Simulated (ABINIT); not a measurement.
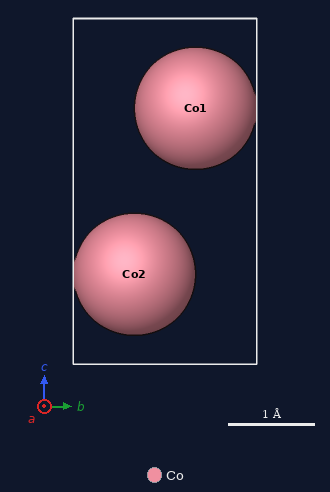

The input geometry (spheres-only view of the cell of the calculation, along the a axis; atoms are numbered from 1 in the order of the input). An atom can appear more than once, as a periodic image.

**Single-point calculation of Co**

Co (2 atoms in the cell), computed with Kohn-Sham DFT of a periodic cell, PBE, JTH PAW PBE v2.0, no spin polarisation (ABINIT 10.8.3).

The structure derives from a Materials Project entry.

The input:
```
# Pseudopotentials
pp_dirpath "./"
pseudos "Co.GGA_PBE-JTH.xml"

# Structure
acell 2.4873648738 2.4873648738 4.0632895034 Angstrom
rprim
     1.0000000000     0.0000000000     0.0000000000
    -0.5000000000     0.8660254038     0.0000000000
     0.0000000000     0.0000000000     1.0000000000
ntypat 1
znucl 27
natom 2
typat 1 1
xcart
    -0.0000000002     2.7137993662     5.6831605137
     2.3502191920     1.3568996829     1.9953438128

# Plane-wave basis
ecut 26.0
pawecutdg 48.0
pawxcdev 0

# k points
kptopt 1
ngkpt 10 10 6
nshiftk 1
shiftk 0.0 0.0 0.0

# Exchange and correlation
ixc 11

# Bands and occupations
nband 21
occopt 3
tsmear 0.00183747

# SCF cycle
nstep 100
tolvrs 1.0e-9

# Output
iomode 3
prtwf 0
prtden 0
prteig 0
prtebands 0
enunit 2
```

Hardware: 1 thread of Arm Neoverse V2, 24 GiB of memory available, shared host.

Run as:
```bash
abinit run.abi > log 2>&1
```

The program's output:
```
.Version 10.8.3 of ABINIT
 Symmetries : space group P-3 m 1 (#164); Bravais hP (primitive hexag.)
================================================================================
 Values of the parameters that define the memory need of the present run
     intxc =       0    ionmov =       0      iscf =      17    lmnmax =      18
     lnmax =       6     mgfft =      36  mpssoang =       3    mqgrid =    3001
     natom =       2  nloc_mem =       2    nspden =       1   nspinor =       1
    nsppol =       1      nsym =      12    n1xccc =       1    ntypat =       1
    occopt =       3   xclevel =       2
       mpw =         953          nfft =       20736          nkpt =          72
 PAW method is used; the additional fine FFT grid is defined by:
   mgfftf=        48    nfftf =     43200
================================================================================
================================================================================

--------------------------------------------------------------------------------
------------- Echo of variables that govern the present computation ------------
--------------------------------------------------------------------------------
 -outvars: echo values of preprocessed input variables --------
            acell      4.7004383867E+00  4.7004383867E+00  7.6785043317E+00 Bohr
              amu      5.89332000E+01
             ecut      2.60000000E+01 Hartree
           enunit           2
                       outvar_i_n : Printing only first  50 k-points.
              ixc          11
                       outvar_i_n : Printing only first  50 k-points.
         kptrlatt       10    0    0      0   10    0      0    0    6
          kptrlen      4.60710260E+01
            natom           2
            nband          21
            ngfft          24      24      36
          ngfftdg          30      30      48
             nkpt          72
            nstep         100
             nsym          12
           ntypat           1
                       prtocc : prtvol=0, do not print more k-points.
           occopt           3
        pawecutdg      4.80000000E+01 Hartree
         pawxcdev           0
           prtden           0
        prtebands           0
           prteig           0
            prtwf           0
            rprim      1.0000000000E+00  0.0000000000E+00  0.0000000000E+00
                      -5.0000000000E-01  8.6602540380E-01  0.0000000000E+00
                       0.0000000000E+00  0.0000000000E+00  1.0000000000E+00
          spgroup         164
           tolvrs      1.00000000E-09
           tsmear      1.83747000E-03 Hartree
            typat      1  1
           useylm           1
                       outvars : Printing only first  50 k-points.
           xangst     -4.0815117602E-10  1.4360807788E+00  3.0073990277E+00
                       1.2436824365E+00  7.1804038901E-01  1.0558904729E+00
            xcart     -7.7129394064E-10  2.7137993665E+00  5.6831605137E+00
                       2.3502191926E+00  1.3568996826E+00  1.9953438128E+00
             xred      3.3333333300E-01  6.6666666633E-01  7.4013899950E-01
                       6.6666666633E-01  3.3333333299E-01  2.5986099983E-01
            znucl       27.00000

================================================================================

 chkinp: Checking input parameters for consistency.

================================================================================
== DATASET  1 ==================================================================

--- !DatasetInfo
iteration_state: {dtset: 1, }
dimensions: {natom: 2, nkpt: 72, mband: 21, nsppol: 1, nspinor: 1, nspden: 1, mpw: 953, }
cutoff_energies: {ecut:  26.0, pawecutdg:  48.0, }
electrons: {nelect:   3.40000000E+01, charge:   0.00000000E+00, occopt:   3.00000000E+00, tsmear:   1.83747000E-03, }
meta: {optdriver: 0, ionmov: 0, optcell: 0, iscf: 17, paral_kgb: 0, }
...

 Exchange-correlation functional for the present dataset will be:
  GGA: Perdew-Burke-Ernzerhof functional - ixc=11
  J.P.Perdew, K.Burke, M.Ernzerhof, PRL 77, 3865 (1996)

 Real(R)+Recip(G) space primitive vectors, cartesian coordinates (Bohr,Bohr^-1):
 R(1)=  4.7004384  0.0000000  0.0000000  G(1)=  0.2127461  0.1228290  0.0000000
 R(2)= -2.3502192  4.0706991  0.0000000  G(2)=  0.0000000  0.2456581  0.0000000
 R(3)=  0.0000000  0.0000000  7.6785043  G(3)=  0.0000000  0.0000000  0.1302337
 Unit cell volume ucvol=  1.4692104E+02 bohr^3
 Angles (23,13,12)=  9.00000000E+01  9.00000000E+01  1.20000000E+02 degrees

 Coarse grid specifications (used for wave-functions):

 getcut: wavevector=  0.0000  0.0000  0.0000  ngfft=  24  24  36
         ecut(hartree)=     26.000   => boxcut(ratio)=   2.04256

 Fine grid specifications (used for densities):

 getcut: wavevector=  0.0000  0.0000  0.0000  ngfft=  30  30  48
         ecut(hartree)=     48.000   => boxcut(ratio)=   2.00437

--- Pseudopotential description ------------------------------------------------
- pspini: atom type   1  psp file is ./Co.GGA_PBE-JTH.xml
 Pseudopotential format is: paw10
 basis_size (lnmax)=  6 (lmn_size= 18), orbitals=   0   0   1   1   2   2
 Spheres core radius: rc_sph= 2.10903434
 Shapefunction is SIN type: shapef(r)=[sin(pi*r/rshp)/(pi*r/rshp)]**2
 Radius for shape functions =  1.60384542
 Compensation charge density is not taken into account in XC energy/potential

   1.02819556E+03                                ecore*ucvol(ha*bohr**3)
--------------------------------------------------------------------------------

================================================================================

--- !BeginCycle
iteration_state: {dtset: 1, }
solver: {iscf: 17, nstep: 100, nline: 4, wfoptalg: 10, }
tolerances: {tolvrs: 1.00E-09, }
...

     iter   Etot(hartree)      deltaE(h)  residm     nres2
 ETOT  1  -289.53330730807    -2.895E+02 3.622E+01 5.541E+00
 ETOT  2  -292.94891703253    -3.416E+00 3.083E-01 9.392E+01
 ETOT  3  -292.89164135774     5.728E-02 4.797E-02 5.752E+01
 ETOT  4  -292.79570749868     9.593E-02 3.559E-02 3.003E-01
 ETOT  5  -292.79859347433    -2.886E-03 3.013E-02 1.408E-02
 ETOT  6  -292.79881481773    -2.213E-04 2.109E-03 1.522E-01
 ETOT  7  -292.79858501285     2.298E-04 3.578E-03 2.259E-03
 ETOT  8  -292.79858791141    -2.899E-06 1.555E-03 1.541E-03
 ETOT  9  -292.79858655279     1.359E-06 2.117E-03 2.833E-04
 ETOT 10  -292.79858608271     4.701E-07 1.263E-03 3.045E-06
 ETOT 11  -292.79858608910    -6.392E-09 1.570E-03 2.355E-07
 ETOT 12  -292.79858608877     3.368E-10 1.614E-03 1.435E-08
 ETOT 13  -292.79858608875     2.018E-11 9.734E-04 1.810E-09
 ETOT 14  -292.79858608874     2.444E-12 1.271E-03 1.831E-10

 At SCF step   14       nres2   =  1.83E-10 < tolvrs=  1.00E-09 =>converged.

 Cartesian components of stress tensor (hartree/bohr^3)
  sigma(1 1)=  3.43110417E-04  sigma(3 2)=  0.00000000E+00
  sigma(2 2)=  3.43110415E-04  sigma(3 1)=  0.00000000E+00
  sigma(3 3)=  3.96645640E-04  sigma(2 1)=  0.00000000E+00

--- !ResultsGS
iteration_state: {dtset: 1, }
comment   : Summary of ground state results
lattice_vectors:
- [  4.7004384,   0.0000000,   0.0000000, ]
- [ -2.3502192,   4.0706991,   0.0000000, ]
- [  0.0000000,   0.0000000,   7.6785043, ]
lattice_lengths: [   4.70044,    4.70044,    7.67850, ]
lattice_angles: [ 90.000,  90.000, 120.000, ] # degrees, (23, 13, 12)
lattice_volume:   1.4692104E+02
convergence: {deltae:  2.444E-12, res2:  1.831E-10, residm:  1.271E-03, diffor: null, }
etotal    :  -2.92798586E+02
entropy   :   0.00000000E+00
fermie    :   5.15817280E-01
cartesian_stress_tensor: # hartree/bohr^3
- [  3.43110417E-04,   0.00000000E+00,   0.00000000E+00, ]
- [  0.00000000E+00,   3.43110415E-04,   0.00000000E+00, ]
- [  0.00000000E+00,   0.00000000E+00,   3.96645640E-04, ]
pressure_GPa:  -1.0620E+01
xred      :
- [  3.3333E-01,   6.6667E-01,   7.4014E-01, Co]
- [  6.6667E-01,   3.3333E-01,   2.5986E-01, Co]
cartesian_forces: # hartree/bohr
- [ -0.00000000E+00,  -0.00000000E+00,   1.16067394E-02, ]
- [ -0.00000000E+00,  -0.00000000E+00,  -1.16067394E-02, ]
force_length_stats: {min:   1.16067394E-02, max:   1.16067394E-02, mean:   1.16067394E-02, }
...

 Integrated electronic density in atomic spheres:
 ------------------------------------------------
 Atom  Sphere_radius  Integrated_density
    1        2.10903         15.54386330
    2        2.10903         15.54386330

================================================================================

 ----iterations are completed or convergence reached----

 Mean square residual over all n,k,spin=   17.739E-07; max=  12.713E-04
 reduced coordinates (array xred) for    2 atoms
       0.333333332999      0.666666666327      0.740138999497
       0.666666666333      0.333333332994      0.259860999825
 rms dE/dt=  5.1455E-02; max dE/dt=  8.9122E-02; dE/dt below (all hartree)
    1       0.000000000000      0.000000000000     -0.089122398736
    2       0.000000000000      0.000000000000      0.089122398736

 cartesian coordinates (angstrom) at end:
    1     -0.00000000040815     1.43608077875519     3.00739902771357
    2      1.24368243649185     0.71804038901166     1.05589047293373

 cartesian forces (hartree/bohr) at end:
    1     -0.00000000000000    -0.00000000000000     0.01160673939688
    2     -0.00000000000000    -0.00000000000000    -0.01160673939688
 frms,max,avg= 6.7011541E-03 1.1606739E-02   0.000E+00  0.000E+00  0.000E+00 h/b

 cartesian forces (eV/Angstrom) at end:
    1     -0.00000000000000    -0.00000000000000     0.59684253685122
    2     -0.00000000000000    -0.00000000000000    -0.59684253685122
 frms,max,avg= 3.4458720E-01 5.9684254E-01   0.000E+00  0.000E+00  0.000E+00 e/A
 length scales=  4.700438386685  4.700438386685  7.678504331702 bohr
              =  2.487364873800  2.487364873800  4.063289503400 angstroms
 Fermi (or HOMO) energy (hartree) =   0.51582   Average Vxc (hartree)=  -0.47038
 Eigenvalues (hartree) for nkpt=  72  k points:
 kpt#   1, nband= 21, wtk=  0.00167, kpt=  0.0000  0.0000  0.0000 (reduced coord)
  -2.97929   -2.97715   -1.63493   -1.62430   -1.62430   -1.62258   -1.62251   -1.62251
   0.18752    0.34366    0.44725    0.44992    0.44992    0.46092    0.46092    0.47893
   0.47893    0.50869    0.51950    0.51950    0.75842
      occupation numbers for kpt#   1
   2.00000    2.00000    2.00000    2.00000    2.00000    2.00000    2.00000    2.00000
   2.00000    2.00000    2.00000    2.00000    2.00000    2.00000    2.00000    2.00000
   2.00000    1.95951    0.23777    0.23777    0.00000
 prteigrs : prtvol=0 or 1, do not print more k-points.

 Fermi (or HOMO) energy (eV) =  14.03610   Average Vxc (eV)= -12.79980
 Eigenvalues (   eV  ) for nkpt=  72  k points:
 kpt#   1, nband= 21, wtk=  0.00167, kpt=  0.0000  0.0000  0.0000 (reduced coord)
 -81.07071  -81.01247  -44.48862  -44.19952  -44.19952  -44.15269  -44.15072  -44.15072
   5.10280    9.35153   12.17023   12.24297   12.24297   12.54229   12.54229   13.03224
  13.03224   13.84214   14.13625   14.13625   20.63767
 prteigrs : prtvol=0 or 1, do not print more k-points.

--- !EnergyTerms
iteration_state     : {dtset: 1, }
comment             : Components of total free energy in Hartree
kinetic             :  2.35639202936864E+01
hartree             :  6.91797882097464E+01
xc                  : -6.29983871128050E+00
Ewald energy        : -1.99040221383732E+02
psp_core            :  6.99828666460829E+00
local_psp           : -2.38230364195778E+02
PAW spherical_terms :  5.10316697634583E+01
internal            : -2.92796759359291E+02
'-kT*entropy'       : -1.83624185239673E-03
total_energy        : -2.92798595601144E+02
total_energy_eV     : -7.96745567718351E+03
...

--- !EnergyTermsDC
iteration_state     : {dtset: 1, }
comment             : '"Double-counting" decomposition of free energy'
band_energy         : -2.37032576712072E+01
Ewald energy        : -1.99040221383732E+02
psp_core            :  6.99828666460829E+00
xc_dc               : -6.72715987836331E+01
PAW spherical_terms : -9.77995867292689E+00
internal            : -2.92796749846891E+02
'-kT*entropy'       : -1.83624185239673E-03
total_energy_dc     : -2.92798586088744E+02
total_energy_dc_eV  : -7.96745541833793E+03
...

--- !EnergyTermsWithPAWCore
iteration_state     : {dtset: 1, }
comment             : 'Components of total free energy, including PAW core contributions'
Total energy        : -2.78688118105311E+03
Total energy DC     : -2.78688117154071E+03
Total energy (eV)   : -7.58349002392918E+04
Total energy DC (eV): -7.58348999804462E+04
...

 Cartesian components of stress tensor (hartree/bohr^3)
  sigma(1 1)=  3.43110417E-04  sigma(3 2)=  0.00000000E+00
  sigma(2 2)=  3.43110415E-04  sigma(3 1)=  0.00000000E+00
  sigma(3 3)=  3.96645640E-04  sigma(2 1)=  0.00000000E+00

-Cartesian components of stress tensor (GPa)         [Pressure= -1.0620E+01 GPa]
- sigma(1 1)=  1.00946570E+01  sigma(3 2)=  0.00000000E+00
- sigma(2 2)=  1.00946569E+01  sigma(3 1)=  0.00000000E+00
- sigma(3 3)=  1.16697176E+01  sigma(2 1)=  0.00000000E+00

== END DATASET(S) ==============================================================
================================================================================

 -outvars: echo values of variables after computation  --------
            acell      4.7004383867E+00  4.7004383867E+00  7.6785043317E+00 Bohr
           etotal     -2.9279858609E+02
            fcart     -0.0000000000E+00 -0.0000000000E+00  1.1606739397E-02
                      -0.0000000000E+00 -0.0000000000E+00 -1.1606739397E-02
            rprim      1.0000000000E+00  0.0000000000E+00  0.0000000000E+00
                      -5.0000000000E-01  8.6602540380E-01  0.0000000000E+00
                       0.0000000000E+00  0.0000000000E+00  1.0000000000E+00
           strten      3.4311041697E-04  3.4311041524E-04  3.9664564004E-04
                       0.0000000000E+00  0.0000000000E+00  0.0000000000E+00
           xangst     -4.0815117602E-10  1.4360807788E+00  3.0073990277E+00
                       1.2436824365E+00  7.1804038901E-01  1.0558904729E+00
             xred      3.3333333300E-01  6.6666666633E-01  7.4013899950E-01
                       6.6666666633E-01  3.3333333299E-01  2.5986099983E-01
 Calculation completed.
```

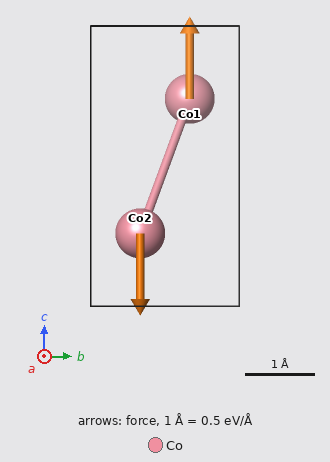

Forces on the atoms as orange arrows (ball-and-stick view of the cell of the calculation, along the a axis; atoms are numbered from 1 in the order of the input). The largest act on Co1, Co2 (0.60 eV/Å). The geometry is not a stationary point of this energy.

Key numbers:

| quantity | value |
| --- | --- |
| outcome | converged |
| space group (tolerance 0.01 Å) | P-3m1 (164) |
| electrons treated | 34 |
| free energy | −7967.4554 eV |
| Fermi energy | 14.036 eV |
| gap on the k-point mesh | none (metallic) |
| pressure | −10.62 GPa |
| largest force (length of the vector) | 0.597 eV/Å |
| wall time | 44 s |
| peak memory | 0.13 GiB |

Remarks:

The run has no spin polarisation, so a magnetic state may lie lower. The cell is under a tension of 10.6 GPa at this level, so it is not at its equilibrium volume.
